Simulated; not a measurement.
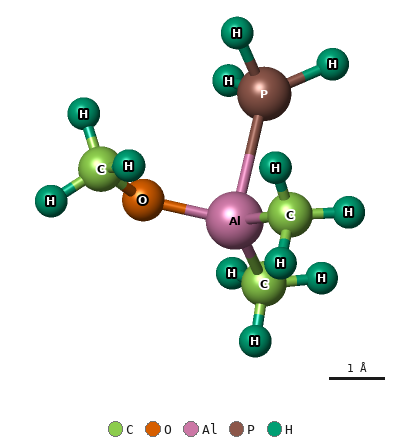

Fig. 1: The starting structure (ball-and-stick view, seen at a tilt). Sticks mark near contacts. Bond lengths as drawn: Al–C 1.96 to 1.97 Å, Al–O 1.72 Å, Al–P 2.62 Å, C–H 1.09 to 1.10 Å, C–O 1.39 Å and H–P 1.41 Å.

# C3H12AlOP: molecular dynamics (part 1 of 2)

- system: C3H12AlOP, SMILES C[O][Al-]([CH3])([CH3])[PH3+]
- method: RKS r2SCAN-d3bj/def2-SVP

The geometry comes from this level: PBE0-D4/def2-TZVP.

### The input
```yaml
crystal:
  periodic: [false, false, false]
  atoms:
    - {symbol: C, position_ang: [-0.058061, -2.254504, -1.154469]}
    - {symbol: O, position_ang: [-0.604181, -0.983182, -1.020033]}
    - {symbol: Al, position_ang: [0.063231, 0.479013, -0.399981]}
    - {symbol: C, position_ang: [1.995960, 0.530009, -0.047282]}
    - {symbol: C, position_ang: [-0.975658, 2.089491, -0.802998]}
    - {symbol: P, position_ang: [-0.868856, -0.050585, 1.987311]}
    - {symbol: H, position_ang: [1.028609, -2.275768, -0.986272]}
    - {symbol: H, position_ang: [-0.241262, -2.645338, -2.162886]}
    - {symbol: H, position_ang: [-0.514053, -2.960730, -0.445944]}
    - {symbol: H, position_ang: [2.265961, 1.360731, 0.613090]}
    - {symbol: H, position_ang: [2.375279, -0.389204, 0.410228]}
    - {symbol: H, position_ang: [2.557002, 0.674272, -0.977506]}
    - {symbol: H, position_ang: [-2.052141, 1.894324, -0.804579]}
    - {symbol: H, position_ang: [-0.721565, 2.475193, -1.796457]}
    - {symbol: H, position_ang: [-0.782229, 2.899487, -0.092040]}
    - {symbol: H, position_ang: [-0.715353, 0.689627, 3.181129]}
    - {symbol: H, position_ang: [-0.520791, -1.314521, 2.509184]}
    - {symbol: H, position_ang: [-2.269392, -0.207016, 2.041503]}
basis:
  gaussian: {orbitals: def2-SVP}
hamiltonian: {xc: {name: r2SCAN}, dispersion: d3bj}
md: {timestep: 1 fs, n_steps: 30, ensemble: nve, temperature: 1000, initial_velocities: maxwell_boltzmann, seed: 825}
```

Launch command:
```bash
dft run in.yaml --threads 4 --pin off --events-out ev --progress --plain --max-ram 11315MiB
```

### What the program printed
```
Warning: the engine holds no damping parameters fitted to this dispersion correction and functional, so the run takes those fitted to r2scan beside the three-body term, which d3bj leaves out (hamiltonian.dispersion, under Limitations)
Functional definition: r2SCAN
  name "r2SCAN"
  cite "Furness, Kaplan, Ning, Perdew & Sun, J. Phys. Chem. Lett. 11, 8208 (2020) doi:10.1021/acs.jpclett.0c02405"
  cite "Furness, Kaplan, Ning, Perdew & Sun, J. Phys. Chem. Lett. 11, 9248 (2020) doi:10.1021/acs.jpclett.0c03077"
  parent r2scan
  parameter k0 = 0.174
  parameter k1 = 0.065
  parameter a1 = 4.9479
  exchange = r2scan_x(k0 = k0, k1 = k1, a1 = a1)
  correlation = r2scan_c
1713 factors; their error is unknown
mean field evaluation 1: about -21210.1067 eV, gradient 8.6e1 eV
mean field evaluation 2: about -21114.5342 eV, gradient 2.0e2 eV
mean field evaluation 4: about -21227.0252 eV, gradient 1.5e1 eV
mean field evaluation 8: about -21227.5016 eV, gradient 2.8e-1 eV
mean field evaluation 16: about -21227.4420 eV, gradient 7.8e-4 eV
mean field -21227.44204176 eV, -780.0941065577 hartree, gradient 4.0e-5 eV, S^2 0.000000; 0 other end points of the search recorded, 0 dependent functions left out
the calculation of the forces begins
reference -21227.44205568 eV, -780.0941070692 hartree; 33, 33 occupied and 119, 119 virtual orbitals, 1713 factors
md step     0: t =     0.00 fs  T =  1000.0 K  F+E_penalty+E_count = -21227.56999071 eV  E_kin = 2.068160 eV  conserved = -21225.50183073 eV  (29 SCF iters)
these checks for a lower state are left out or cut short: starts, cluster_reference, orbital_swaps, neighbouring_geometries, increment
1713 factors; their error is unknown
mean field -21227.26693160 eV, -780.0876713780 hartree, gradient 8.1e-6 eV, S^2 0.000000; 0 other end points of the search recorded, 0 dependent functions left out
the calculation of the forces begins
reference -21227.26694552 eV, -780.0876718897 hartree; 33, 33 occupied and 119, 119 virtual orbitals, 1713 factors
md step     1: t =     1.00 fs  T =   922.5 K  F+E_penalty+E_count = -21227.39446795 eV  E_kin = 1.907937 eV  conserved = -21225.48653080 eV  (30 SCF iters, 3 dispersion substeps)
[... from here on the SCF iterations and repeated set-up lines of each step are left out, up to the last step ...]
md step     2: t =     2.00 fs  T =   765.3 K  F+E_penalty+E_count = -21227.04980768 eV  E_kin = 1.582737 eV  conserved = -21225.46707091 eV  (30 SCF iters, 3 dispersion substeps)
md step     3: t =     3.00 fs  T =   651.8 K  F+E_penalty+E_count = -21226.81451257 eV  E_kin = 1.348127 eV  conserved = -21225.46638587 eV  (29 SCF iters, 3 dispersion substeps)
md step     4: t =     4.00 fs  T =   601.7 K  F+E_penalty+E_count = -21226.71822209 eV  E_kin = 1.244504 eV  conserved = -21225.47371807 eV  (30 SCF iters, 3 dispersion substeps)
md step     5: t =     5.00 fs  T =   572.2 K  F+E_penalty+E_count = -21226.65953050 eV  E_kin = 1.183467 eV  conserved = -21225.47606335 eV  (30 SCF iters, 3 dispersion substeps)
md step     6: t =     6.00 fs  T =   538.7 K  F+E_penalty+E_count = -21226.59112599 eV  E_kin = 1.114119 eV  conserved = -21225.47700734 eV  (30 SCF iters, 3 dispersion substeps)
md step     7: t =     7.00 fs  T =   495.5 K  F+E_penalty+E_count = -21226.50085370 eV  E_kin = 1.024756 eV  conserved = -21225.47609790 eV  (31 SCF iters, 3 dispersion substeps)
md step     8: t =     8.00 fs  T =   462.7 K  F+E_penalty+E_count = -21226.42411486 eV  E_kin = 0.956947 eV  conserved = -21225.46716826 eV  (31 SCF iters, 3 dispersion substeps)
md step     9: t =     9.00 fs  T =   497.7 K  F+E_penalty+E_count = -21226.49435771 eV  E_kin = 1.029389 eV  conserved = -21225.46496866 eV  (31 SCF iters, 3 dispersion substeps)
md step    10: t =    10.00 fs  T =   605.0 K  F+E_penalty+E_count = -21226.73209645 eV  E_kin = 1.251175 eV  conserved = -21225.48092108 eV  (31 SCF iters, 3 dispersion substeps)
md step    11: t =    11.00 fs  T =   689.0 K  F+E_penalty+E_count = -21226.91537137 eV  E_kin = 1.424883 eV  conserved = -21225.49048790 eV  (31 SCF iters, 3 dispersion substeps)
md step    12: t =    12.00 fs  T =   684.8 K  F+E_penalty+E_count = -21226.89943788 eV  E_kin = 1.416367 eV  conserved = -21225.48307045 eV  (31 SCF iters, 3 dispersion substeps)
md step    13: t =    13.00 fs  T =   631.6 K  F+E_penalty+E_count = -21226.77937327 eV  E_kin = 1.306351 eV  conserved = -21225.47302233 eV  (31 SCF iters, 3 dispersion substeps)
md step    14: t =    14.00 fs  T =   591.7 K  F+E_penalty+E_count = -21226.69660974 eV  E_kin = 1.223778 eV  conserved = -21225.47283133 eV  (31 SCF iters, 3 dispersion substeps)
md step    15: t =    15.00 fs  T =   571.1 K  F+E_penalty+E_count = -21226.65879635 eV  E_kin = 1.181223 eV  conserved = -21225.47757287 eV  (31 SCF iters, 3 dispersion substeps)
md step    16: t =    16.00 fs  T =   541.3 K  F+E_penalty+E_count = -21226.59804464 eV  E_kin = 1.119414 eV  conserved = -21225.47863106 eV  (31 SCF iters, 3 dispersion substeps)
md step    17: t =    17.00 fs  T =   491.1 K  F+E_penalty+E_count = -21226.49232684 eV  E_kin = 1.015642 eV  conserved = -21225.47668470 eV  (31 SCF iters, 3 dispersion substeps)
md step    18: t =    18.00 fs  T =   438.4 K  F+E_penalty+E_count = -21226.37731670 eV  E_kin = 0.906651 eV  conserved = -21225.47066590 eV  (31 SCF iters, 3 dispersion substeps)
md step    19: t =    19.00 fs  T =   432.6 K  F+E_penalty+E_count = -21226.35684934 eV  E_kin = 0.894603 eV  conserved = -21225.46224679 eV  (31 SCF iters, 3 dispersion substeps)
md step    20: t =    20.00 fs  T =   521.5 K  F+E_penalty+E_count = -21226.54627963 eV  E_kin = 1.078458 eV  conserved = -21225.46782140 eV  (31 SCF iters, 3 dispersion substeps)
md step    21: t =    21.00 fs  T =   663.3 K  F+E_penalty+E_count = -21226.85683951 eV  E_kin = 1.371763 eV  conserved = -21225.48507689 eV  (31 SCF iters, 3 dispersion substeps)
md step    22: t =    22.00 fs  T =   747.5 K  F+E_penalty+E_count = -21227.03759144 eV  E_kin = 1.546012 eV  conserved = -21225.49157945 eV  (31 SCF iters, 3 dispersion substeps)
md step    23: t =    23.00 fs  T =   729.1 K  F+E_penalty+E_count = -21226.98859929 eV  E_kin = 1.507945 eV  conserved = -21225.48065470 eV  (31 SCF iters, 3 dispersion substeps)
md step    24: t =    24.00 fs  T =   674.7 K  F+E_penalty+E_count = -21226.86351981 eV  E_kin = 1.395389 eV  conserved = -21225.46813074 eV  (31 SCF iters, 3 dispersion substeps)
md step    25: t =    25.00 fs  T =   662.4 K  F+E_penalty+E_count = -21226.84113988 eV  E_kin = 1.370035 eV  conserved = -21225.47110480 eV  (31 SCF iters, 3 dispersion substeps)
md step    26: t =    26.00 fs  T =   682.1 K  F+E_penalty+E_count = -21226.89071060 eV  E_kin = 1.410727 eV  conserved = -21225.47998354 eV  (31 SCF iters, 3 dispersion substeps)
md step    27: t =    27.00 fs  T =   679.2 K  F+E_penalty+E_count = -21226.88650763 eV  E_kin = 1.404766 eV  conserved = -21225.48174125 eV  (31 SCF iters, 3 dispersion substeps)
md step    28: t =    28.00 fs  T =   635.0 K  F+E_penalty+E_count = -21226.79210097 eV  E_kin = 1.313210 eV  conserved = -21225.47889129 eV  (30 SCF iters, 3 dispersion substeps)
md step    29: t =    29.00 fs  T =   568.1 K  F+E_penalty+E_count = -21226.64917179 eV  E_kin = 1.175005 eV  conserved = -21225.47416693 eV  (29 SCF iters, 3 dispersion substeps)
these checks for a lower state are left out or cut short: starts, cluster_reference, orbital_swaps, neighbouring_geometries, increment
1713 factors; their error is unknown
mean field -21226.41345837 eV, -780.0563068152 hartree, gradient 2.4e-5 eV, S^2 0.000000; 0 other end points of the search recorded, 0 dependent functions left out
the calculation of the forces begins
reference -21226.41347232 eV, -780.0563073279 hartree; 33, 33 occupied and 119, 119 virtual orbitals, 1713 factors
1713 factors; their error is unknown
mean field evaluation 256: about -21221.1187 eV, gradient 4.6e1 eV
mean field -21226.41345837 eV, -780.0563068152 hartree, gradient 2.4e-5 eV, S^2 0.000000; 1 other end points of the search recorded, 0 dependent functions left out
the calculation of the forces begins
reference -21226.41347232 eV, -780.0563073279 hartree; 33, 33 occupied and 119, 119 virtual orbitals, 1713 factors
md step    30: t =    30.00 fs  T =   516.8 K  F+E_penalty+E_count = -21226.53713871 eV  E_kin = 1.068878 eV  conserved = -21225.46826084 eV  (30 SCF iters, 3 dispersion substeps)
```

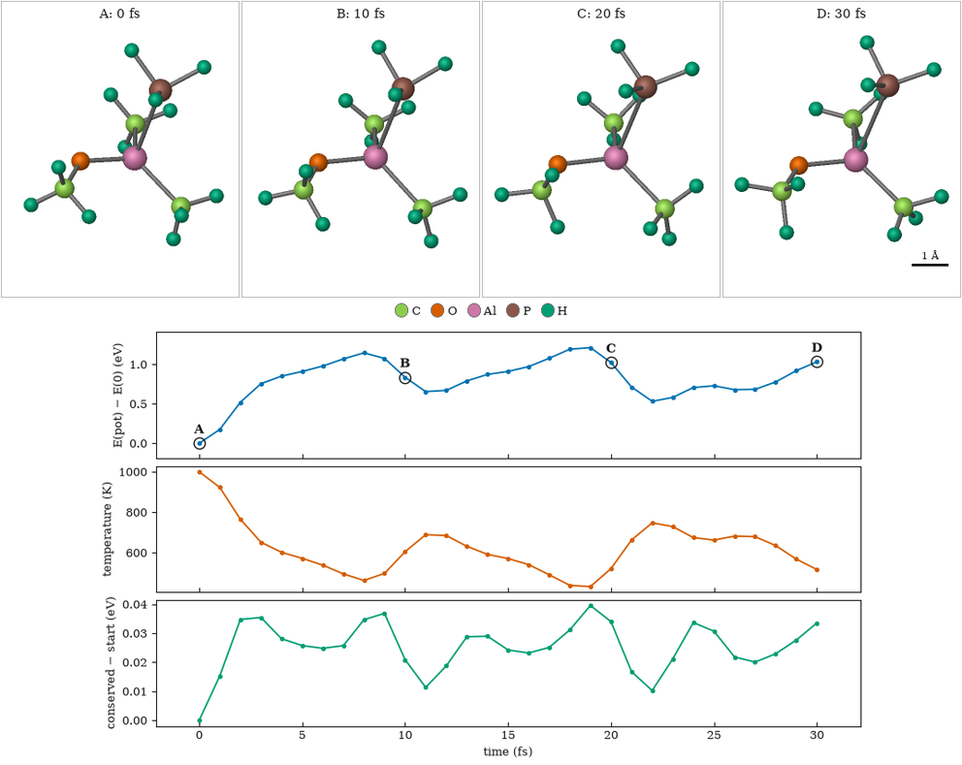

Fig. 2: Frames of the molecular dynamics (ball-and-stick, seen at a tilt) above the curves, on which the letters mark them. The trajectory kept here has 31 frames over 30 fs. The temperature starts at 1000 K, ranges from 433 to 1000 K and averages 597 K over the second half. The potential energy ends 1.033 eV above its first value. The conserved quantity stays within 0.04 eV. After an unweighted best fit of the last frame on the first, the root-mean-square displacement is 0.55 Å, and H12 has moved furthest (0.92 Å).

```
Total energy: -21226.53715266 eV, -780.0608524967 hartree
Atom 0 at    -0.063138    -2.284421    -1.335822 Å, force     0.236919    -1.563411    -2.202671 eV/Å
Atom 1 at    -0.556060    -0.998588    -1.207524 Å, force     0.787221     0.125017     0.124673 eV/Å
Atom 2 at     0.121335     0.412843    -0.416157 Å, force    -0.836985    -0.012868     0.663545 eV/Å
Atom 3 at     2.046966     0.486526    -0.008011 Å, force     0.916353     1.847481     1.818918 eV/Å
Atom 4 at    -1.121140     1.951547    -0.724461 Å, force     0.459494    -1.614395     0.445330 eV/Å
Atom 5 at    -0.896330     0.097488     2.122724 Å, force    -0.700984    -1.359429    -0.433382 eV/Å
Atom 6 at     0.982116    -2.485528    -1.858083 Å, force    -1.616439     1.052837     0.200896 eV/Å
Atom 7 at    -0.833826    -2.953653    -1.903603 Å, force     1.154733     0.932520     0.739688 eV/Å
Atom 8 at     0.157408    -2.792964    -0.413465 Å, force    -0.285583    -0.360734     1.375121 eV/Å
Atom 9 at     2.454919     0.803514     1.055453 Å, force    -1.297317    -0.688797    -1.369976 eV/Å
Atom 10 at     2.653746    -0.424322    -0.199397 Å, force    -0.003214     0.561080    -0.691866 eV/Å
Atom 11 at     2.342529     1.469627    -0.525732 Å, force     0.306344    -1.506610    -0.215314 eV/Å
Atom 12 at    -1.962856     1.587929    -1.341644 Å, force    -0.267148     0.284590     0.575631 eV/Å
Atom 13 at    -0.537177     2.525831    -1.378045 Å, force     1.192186     1.342804    -1.757717 eV/Å
Atom 14 at    -1.299376     2.674870     0.071396 Å, force    -0.709865    -0.143519     0.420875 eV/Å
Atom 15 at    -0.505530     0.657881     3.361762 Å, force    -0.063135    -0.036519     0.186126 eV/Å
Atom 16 at    -1.022845    -1.345697     2.512783 Å, force    -0.016823     1.425833    -0.095349 eV/Å
Atom 17 at    -2.307638     0.467643     2.113083 Å, force     0.744244    -0.285879     0.215473 eV/Å
Dipole moment:    -0.013981    -0.006430     0.728826 e Å
```

### Trajectory as extended XYZ (Å, eV, eV/Å), 12 of the 31 frames kept, from step=0 to step=30
```
18
Properties=species:S:1:pos:R:3:forces:R:3 step=0 time_fs=0.0 energy=-21227.56999 temperature=1000.0
C    -0.0581   -2.2545   -1.1545   -0.1744   0.2730  -0.0026
O    -0.6042   -0.9832   -1.0200   -0.1365  -0.1782  -0.0843
Al    0.0632    0.4790   -0.4000    0.0658   0.3233   0.0894
C     1.9960    0.5300   -0.0473   -0.3371  -0.0172  -0.0389
C    -0.9757    2.0895   -0.8030    0.1842  -0.2820   0.1157
P    -0.8689   -0.0506    1.9873    0.1352   0.1251  -0.2494
H     1.0286   -2.2758   -0.9863    0.3355  -0.0486   0.0446
H    -0.2413   -2.6453   -2.1629   -0.0329  -0.1753  -0.2873
H    -0.5141   -2.9607   -0.4459   -0.1137  -0.2577   0.1928
H     2.2660    1.3607    0.6131    0.0994   0.2358   0.1822
H     2.3753   -0.3892    0.4102    0.1411  -0.2566   0.1293
H     2.5570    0.6743   -0.9775    0.1760   0.0420  -0.2534
H    -2.0521    1.8943   -0.8046   -0.3116  -0.0470  -0.0110
H    -0.7216    2.4752   -1.7965    0.0652   0.1213  -0.2773
H    -0.7822    2.8995   -0.0920    0.0416   0.2553   0.1847
H    -0.7154    0.6896    3.1811    0.0122   0.0966   0.1910
H    -0.5208   -1.3145    2.5092    0.0466  -0.1833   0.0737
H    -2.2694   -0.2070    2.0415   -0.1968  -0.0265   0.0008
18
Properties=species:S:1:pos:R:3:forces:R:3 step=3 time_fs=3.0 energy=-21226.81451 temperature=651.8
C    -0.0455   -2.2497   -1.1812   -2.3578  -1.3005   2.4305
O    -0.6116   -0.9855   -1.0533    0.5250  -0.3094   0.2675
Al    0.0567    0.4685   -0.3852    0.6300   0.6410  -0.6151
C     2.0135    0.5394   -0.0654   -0.6246  -1.1614   0.3025
C    -0.9883    2.0781   -0.8051    0.9735   0.8268  -1.6125
P    -0.8698   -0.0318    1.9976   -0.4767  -1.2326   0.9761
H     1.0002   -2.3864   -1.0516    1.8046   0.6014   0.0074
H    -0.3244   -2.6771   -2.1153   -0.3059  -0.6148  -1.3123
H    -0.4466   -3.0278   -0.3618    0.2921   1.3692  -1.2896
H     2.3463    1.2530    0.6467   -0.1066   1.2467   1.5361
H     2.3144   -0.4233    0.4153    0.2484   0.1623  -0.5779
H     2.7007    0.8391   -0.8493    0.1737  -0.5590  -1.0344
H    -2.0435    1.7259   -0.8604    0.1474   0.7657   0.2673
H    -0.7150    2.6114   -1.8443   -0.5440  -1.2793   2.0046
H    -0.7176    2.8444   -0.0270   -0.8449  -0.3482  -0.3426
H    -0.7487    0.6276    3.2540    0.1918   0.2075  -0.1170
H    -0.5215   -1.3727    2.5746   -0.4755   1.1679  -0.7014
H    -2.3235   -0.1046    2.0847    0.7495  -0.1834  -0.1892
```

The run behind this (18 atoms in its input) took 67 s of wall time on 4 threads of Intel Xeon Platinum 8488C. The host was shared, and the program was a development build.
